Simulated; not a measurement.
# Zr_Al in AlN (P6_3mc), charge −1, part 2 of 2

One charge state (−1) of a substitutional impurity in AlN (P6_3mc), run in a cell of 72 host atoms with 1 Al taken out and 1 Zr put in.

Plane-wave PAW DFT, r2SCAN; relaxation and single points of a defect supercell at fixed charge in a uniform background.

So far: Starting point; Relaxing the atoms, r2SCAN.

### 2. Relaxing the atoms, r2SCAN (continued)

Level of this step: plane-wave PAW DFT, r2SCAN; relaxation of all atoms of a defect supercell at fixed charge in a uniform background; PAW set soft_1.

Relaxation path:

```tsv
step	energy less that of the first step (eV)	largest force component (eV/Å)
1	0.0000	7.1516
2	-4.1649	2.4937
3	-5.3602	0.5578
4	-5.4789	0.3084
5	-5.3084	1.1744
6	-5.5296	0.1973
7	-5.4139	0.9940
8	-5.5435	0.0792
9	-5.5335	0.3439
10	-5.5445	0.0521
11	-5.5449	0.0127
12	-5.5449	0.0127
```

Relaxation steps 5, 7, 9 were tried and not accepted.

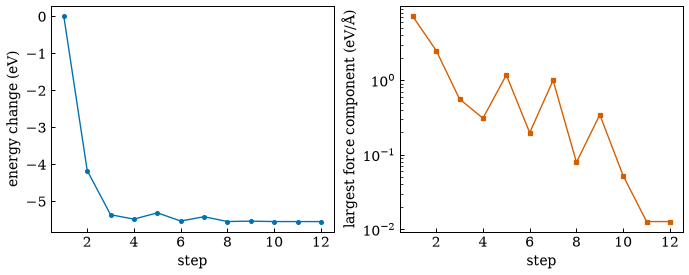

Energy and largest force along the relaxation.

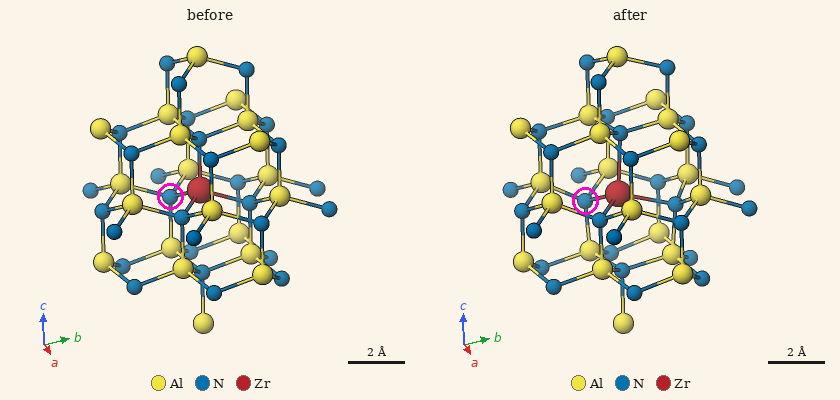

Before and after: the atoms that start within 5 Å of the centre. N11, which moves most, is ringed if it is among them.

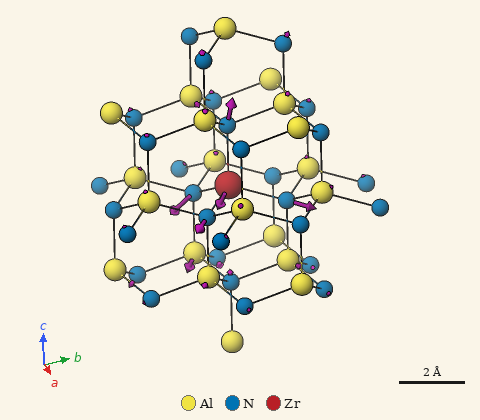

Displacements in the relaxation from the typed sites near the centre, exaggerated, the mean shift taken out; the longest in the cell stands for 0.38 Å.

The atoms that moved most (Å, from the sites as typed, ahead of the random displacement, the mean shift of all atoms taken out):

```tsv
atom	dx	dy	dz	length
N11	-0.266	-0.150	-0.230	0.383
N40	0.073	0.035	0.221	0.235
N43	-0.001	0.214	-0.076	0.227
N35	0.182	-0.102	-0.068	0.219
Zr34	-0.103	-0.060	-0.180	0.216
Al9	-0.071	-0.040	-0.142	0.163
N4	0.004	-0.045	-0.066	0.079
N12	-0.035	0.024	-0.067	0.079
```

The largest force component ends at 0.0127 eV/Å, within the tolerance of 0.02 eV/Å. The energy fell by 5.54 eV, counted from the randomly displaced start.

Neighbours of Zr34 at the end:

```tsv
atom	distance (Å)
N11	2.081
N35	2.119
N43	2.126
N40	2.309
N36	2.841
Al10	2.994
Al2	2.996
Al9	3.015
Al33	3.026
Al41	3.028
```

### 3. Levels and charges at this geometry

The relaxed structure is kept and the sampling changed to a 2×2×2 shifted mesh. This run also reports how far each state near the gap is spread, and the spin density at the nuclei.

The sampling is now a 2×2×2 shifted mesh.

qm1_M2.point/input.yaml reads:

```yaml
crystal:
  checkpoint: "../qm1_M2.relax.run"
  host: checkpoint
total_charge: -1
basis:
  ecutwfc: 500
  xc_grid: 2
hamiltonian:
  xc: r2scan
  pseudopotentials: { kind: paw, paw: { folder: soft_1 } }
kpoints:
  mp_grid: { grid: [2, 2, 2], shift: [0.5, 0.5, 0.5] }
magnetization:
  spin_polarized: true
  initial_magnetization: 2
  spin_locking: { lock_magnetization: hard }
scf:
  occupations: { method: fermi_dirac, width: 0.01 }
  max_iter: 80
output:
  forces: true
  eigenvalues: true
  charged_corrections:
    epsilon: [4.49, 4.49, 4.72]
    static_epsilon: [8.15, 8.15, 9.65]
    defect_position: [0.444444, 0.555556, 0.499602]
  eigenstates: { localisation: true }
  populations: true
  efg: {}
checkpoint:
  read: "../qm1_M2.relax.run"
  write: "../qm1_M2.point.run"
  compress: false
  write_wavefunctions: false
  write_every: 100000
```

Started as:

```sh
> dft run input.yaml --threads 4 --pin off --max-ram 7536MiB --backend cpu --events-out ev --progress --plain --runs-dir out
```

Numbers of over 12 decimals in the logs are rounded to 6 here.

Output:

```text
[...]
crystal.checkpoint: the structure is that of <dir>, a `relax` run, at its step 12: its result, under r2scan at a charge of -1 e; 72 atoms read, 0 with a starting moment; crystal.structure_sha256 for this input is
Zr: output.efg is read without spin–orbit coupling, which moves field gradients at and beside such atoms by some per cent and up to a factor of two; PAW files take it under magnetization.noncollinear and magnetization.spin_orbit
[...]
Crystal: 72 atoms, lattice volume = 748.907 Å³
Basis set: ecut = 500 eV, 18913 PW (Γ), exchange–correlation on 144×144×150 points (8 copies of the dense FFT grid, shifted against one another)
Bands: 222, of which v1, the nominal top of the filled ones, is band 149 counted from 1 (148 counted from 0)
Symmetry: 1 space group operations
[...]
k-points: 4 of 8 (time reversal used)
[...]
Stability of the state it starts from, as read at its close in the collinear treatment: not read, because the mixer in use, unlike msr1, does not test its closes by its own steps (another_mixer); its run was given moments
Starting moments: Σ|m| = 2 μB on 72 of 72 sites; this step starts from the density that it was given
[...]
SCF iter  11: F=-37065.388413 eV  HF=-37065.388413 eV  |F-HF|=4.83e-9  |Δ(HF+E_count)|=   3.30e-9  Δρ=8.83e-7 (↑8.83e-7 ↓8.35e-7)  dr2=1.75e-8  dr2_τ=1.41e-10  dr2_m=3.68e-10  M=2.000 μB ∫|m|=2.117 μB  ethr=1.57e-11  ⟨swp⟩=3.0  Hψ=4192  notcnv=0
SCF 1 converged in 11 iterations: F = -37065.388413 eV  dr2 = 1.75e-8
[...]
this state was not tested for a lower state beside it, because the mixer in use, unlike msr1, does not test its closes by its own steps (another_mixer; see scf.mixing.algorithm and scf.lower_state_search)
SCF converged after 11 iterations
Magnetization: 2.0000 μB (150.0000 up, 148.0000 down)
Absolute magnetization: 2.1235 μB (∫|ρ↑−ρ↓|, with the PAW one-centre terms)
[...]
Per-site moments (μB) at R_I (Å): [(0.000485205, 0.776198), (0.00637713, 0.765557), (0.010457, 0.776810), [... 69 left out ...]
Free energy (F): -37065.388413 eV
[...]
Internal energy: -37065.388413 eV  (E = F + TS)
E sigma→0 (E₀):  -37065.388413 eV
Fermi energy:    11.774264 (↑ 11.774264, ↓ 9.877710) eV
[...]
--- Forces (eV/Å), atoms counted from 1 ---
  atom   1  Al     0.02091509    -0.00481441    -0.03764202
  atom   2  Al    -0.02431089     0.00624704     0.00254142
  [... 7 atoms left out ...]
  atom  10  Al    -0.05102174    -0.01638312    -0.00448007
  atom  11  N      0.02975653    -0.03163144     0.00641263
  [... 1 atom left out ...]
  atom  13  Al     0.03640280    -0.00696939    -0.04928328
  [... 20 atoms left out ...]
  atom  34  Zr    -0.08503601     0.03284712    -0.11200169
  atom  35  N      0.06371616    -0.05262837     0.07922561
  atom  36  N     -0.05615608     0.03173577     0.02405922
  [... 3 atoms left out ...]
  atom  40  N     -0.00332559     0.06268128     0.02284099
  [... 1 atom left out ...]
  atom  42  Al    -0.01536525     0.05722970    -0.00675994
  atom  43  N      0.03348998    -0.03256276     0.11686096
  [... 29 atoms left out ...]
  max |Σ_I F_I| component: 7.69e-3 eV/Å
--- PAW observables at the nuclei: V_zz in 10²¹ V/m², potentials from the cell's mean, atoms counted from 1 ---
  [... 2 lines on atoms farther from the defect left out ...]
  atom   2  Al V_zz =    +0.927332   η = 0.7930   by run symmetry: allowed
            electrostatic potential = -1231.355387 V   contact ρ = 10107.985264 e/Å³   contact ρ_s (e/Å³): all electrons +0.036344, valence +0.034755
  [... 14 lines on atoms farther from the defect left out ...]
  atom  10  Al V_zz =    +0.913148   η = 0.8402   by run symmetry: allowed
[...]
atom  11  N  V_zz =    -2.137795   η = 0.6976   by run symmetry: allowed
[...]
atom  13  Al V_zz =    -1.776806   η = 0.5652   by run symmetry: allowed
[...]
atom  34  Zr V_zz =    +9.505041   η = 0.3330   by run symmetry: allowed
[...]
atom  35  N  V_zz =    -2.251055   η = 0.1520   by run symmetry: allowed
[...]
atom  36  N  V_zz =    +0.972384   η = 0.0177   by run symmetry: allowed
[...]
atom  40  N  V_zz =    +0.211355   η = 0.5222   by run symmetry: allowed
[...]
atom  42  Al V_zz =    +0.733544   η = 0.7127   by run symmetry: allowed
[...]
atom  43  N  V_zz =    -2.160561   η = 0.2026   by run symmetry: allowed
[...]
F Makov-Payne    = n/a  (the rows are of the electrons' constant alone; dft place-levels tells what screens the charge)
[...]
--- Band table (eV; the first three rows and the last of 8) ---
[...]
[... further k-points left out ...]
--- Löwdin populations: 72 sites ---
  site symbol       q [e]    m [muB]
     0     Al      1.8694     0.0035
     1     Al      1.9409     0.0848
  [... 7 atoms left out ...]
     9     Al      1.9456     0.0909
    10      N      5.9843     0.0284
  [... 1 atom left out ...]
    12     Al      1.9267     0.0671
  [... 20 atoms left out ...]
    33     Zr     11.1007     1.0892
    34      N      6.0151     0.0241
    35      N      6.0443    -0.0005
  [... 3 atoms left out ...]
    39      N      6.0270     0.0368
  [... 1 atom left out ...]
    41     Al      1.9197     0.0585
    42      N      6.0160     0.0236
  [... 29 atoms left out ...]
  spilling = 0.008615 (of n_electrons = 298.000000)
```

Wall time 3.1 min (4 threads of Arm Neoverse V2, shared host); peak memory 4.7 GiB.

Reading the cycles: dr2 is the Hartree energy of the density residual (eV), the measure of convergence; HF is the Harris–Foulkes estimate of the energy, which meets the free energy F at convergence.

Under r2SCAN at a 2×2×2 shifted mesh the largest force component on this structure is 0.12 eV/Å, so it isn't at rest in these settings.

States next to the filling edge at the first k-point, on the run's own zero (eigenstates.tsv). The participation number counts the atoms that a state is spread over, of 72; bands count from 0.

```tsv
spin	band	energy (eV)	occupation	participation	largest share on	share
down	142	6.743	1.00	42.9	N16	0.05
down	143	6.811	1.00	39.5	N23	0.05
down	144	6.878	1.00	34.2	N43	0.07
down	145	6.969	1.00	18.2	N43	0.14
down	146	7.104	1.00	11.6	N40	0.25
down	147	7.219	1.00	8.2	N11	0.29
down	148	12.568	0.00	10.6	Zr34	0.28
down	149	12.637	0.00	6.8	Zr34	0.36
down	150	12.744	0.00	6.7	Zr34	0.36
down	151	13.047	0.00	15.8	Zr34	0.22
down	152	13.129	0.00	23.4	Zr34	0.17
up	144	6.840	1.00	28.5	N43	0.10
up	145	6.936	1.00	26.6	N43	0.09
up	146	7.061	1.00	15.1	N40	0.20
up	147	7.172	1.00	9.1	N11	0.28
up	148	11.219	1.00	6.2	Zr34	0.37
up	149	11.270	1.00	5.5	Zr34	0.40
up	150	12.269	0.00	5.6	Zr34	0.40
up	151	12.511	0.00	5.4	Zr34	0.40
up	152	12.997	0.00	21.7	Zr34	0.17
up	153	13.131	0.00	64.6	Zr34	0.03
up	154	13.228	0.00	56.4	Zr34	0.06
```

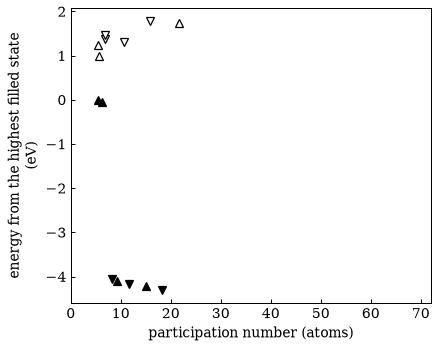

States next to the filling edge at the first k-point: energy against spread. Filled marks are occupied, open marks empty; triangles up and down are the spins.

Under r2SCAN at the first k-point of a 2×2×2 shifted mesh, the highest filled state is spin up, spread over 6 of 72 atoms, and the lowest empty one, 1.00 eV above it, is spin up, spread over 6 of 72 atoms.

Valence electrons by atom (Löwdin), nearest atoms first, with the excess over far atoms of the same element, which can also hold differences between inequivalent host sites (the log counts sites from 0):

```tsv
atom	distance from the centre (Å)	electrons	excess
Zr34	0.21	11.101	-
N35	2.11	6.015	-0.064
N43	2.11	6.016	-0.063
N40	2.12	6.027	-0.052
N11	2.25	5.984	-0.094
Al13	3.01	1.927	0.057
N36	3.02	6.044	-0.034
Al10	3.09	1.946	0.075
```

The largest moments in the atoms' spheres: Zr34 0.37, N40 0.04, N11 0.03, N16 0.02, N8 0.02, N43 0.01 μB.

Isotropic hyperfine couplings from the contact spin densities (Fermi contact term with core polarisation, no dipolar part), the largest:

```tsv
atom	isotope	distance from the centre (Å)	contact spin density (e/Å³)	A (MHz)
Al9	27Al	3.23	0.316	27.3
Al61	27Al	5.36	0.132	11.4
Al37	27Al	3.12	0.132	11.4
Al45	27Al	3.11	0.127	11.0
Al53	27Al	5.36	0.126	10.9
Al29	27Al	5.36	0.110	9.5
N16	14N	3.67	0.387	9.3
N8	14N	3.68	0.372	8.9
Al41	27Al	3.13	0.0960	8.3
Al33	27Al	3.13	0.0926	8.0
```

From the caveats of place-levels on the r2SCAN run of this state at a 2×2×2 shifted mesh, each cut to its opening words:

- charge −1 (2 μB): it parts from the run at its places by a charge that spreads by about 1.4 Å along one vector (1.4 Å or more is wide), by its potential at epsilon [4.49, 4.49, [...]
- charge −1 (2 μB): its displacements don't fall off away from the defect: farther atoms stand 0.024 Å off the host's places
- charge −1 (2 μB): flagged: stability check not made

### 4. Results

| Item | Value |
| --- | --- |
| charge | −1 |
| total moment | 2.00 μB, locked in the input |
| energy gained in the first finished relaxation of this state as set up | 5.54 eV, from the randomly displaced start |
| largest displacement from the ideal sites | 0.38 Å |
| neighbours of Zr34 | N 2.08, N 2.12, N 2.13, N 2.31, N 2.84, Al 2.99, Al 3.00, Al 3.02, Al 3.03, Al 3.03 Å |
| correction by place-levels, image charge and alignment (r2SCAN) | -0.07 eV |
| move of Zr34 off its site | 0.22 Å |
| highest filled state at the first k-point | spin up, spread over 6 of 72 atoms |
| lowest empty state at the first k-point | 1.00 eV above it, spin up, spread over 6 of 72 atoms |
| largest contact hyperfine coupling | 27 MHz (27Al, Al9) |

What this shows: At charge −1 the cell relaxes by 5.54 eV from its start (a figure that depends in part on that start) in its first finished relaxation; after the last one (r2SCAN) atoms stand up to 0.38 Å from the ideal sites; at the first k-point the highest filled state is spread over 6 of 72 atoms and the lowest empty one lies 1.00 eV above it. place-levels (r2SCAN) holds charge −1 at 2 μB (lowest) and 0 μB (0.23 eV over the lowest), and puts (0/−1) at 4.80 eV above the valence top, with a gap of 4.88 eV. The energy fell by 5.545 eV from the randomly displaced start; against the sites as typed, N11 ends farthest off, by 0.38 Å, once the mean shift is taken out. Against a neutral run at the same places, place-levels reads the difference in charge as wide (1.41 Å where it is widest against the cell, wide from 1.40 Å); the carrier so read can be that of either run. Limits: r2SCAN makes the gap too small and tends to spread out bound carriers; force components of up to 0.12 eV/Å remain in a run at the final settings.

[Logs are printed without paths, hosts, clocks, repeated set-up lines and the standing remarks that a program may print on its own settings, such as how far it seeks lower states.]

[Hosts, paths, dates, database ids (printed as entryN), source tags and the programs' standing remarks are cut or masked in the printed files.]

[A defect's name tells the site on which it was built; relaxed atoms can leave that site.]

[For some hosts the program warned that the k-mesh of the response run may be too coarse for force constants and the static dielectric constant; such warnings are not shown here.]
